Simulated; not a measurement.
# Heat capacity of InAs from its phonons

InAs, cubic, space group F4̄3m (No. 216); a = 6.087 Å. The phonons behind the curve were computed with PBEsol by density-functional perturbation theory on 4 × 4 × 4 wavevectors, at the computed lattice constants.

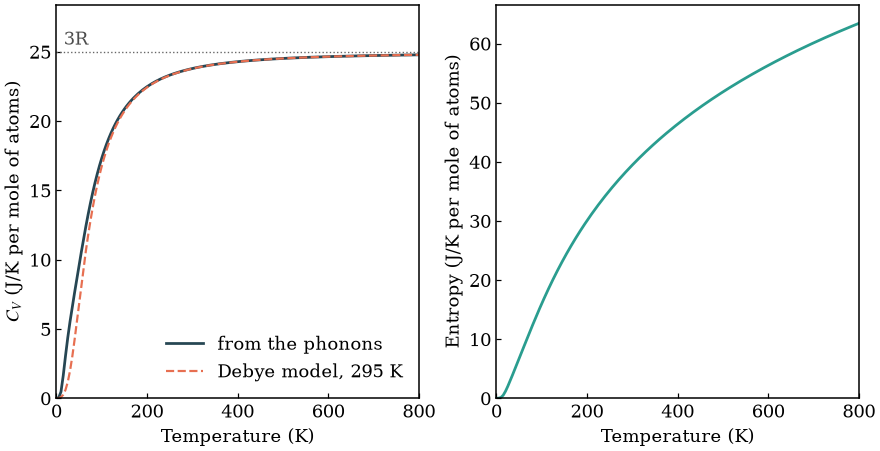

At 300 K the heat capacity is 23.8 J/K per mole of atoms, 95 % of the classical 3R = 24.9. It passes half of the classical value at 65 K. The highest phonon frequency is 222 cm⁻¹, which corresponds to 320 K: far below that temperature the stiffest modes are hardly excited. The dashed line is a Debye model with 295 K, taken from the second moment of the spectrum. It departs most near 35 K, where it is 3.6 J/K lower than the sum over the computed modes. The vibrational entropy at 300 K is 39.4 J/K per mole of atoms. All of this is harmonic, at constant volume.

Run time: 3.9 min on 4 threads of Intel Xeon 6975P-C (Granite Rapids), shared host (DFPT phonons, PBEsol, InAs, 2 atoms, k-mesh 12×12×12, cutoff 420 eV, q-mesh 4×4×4).
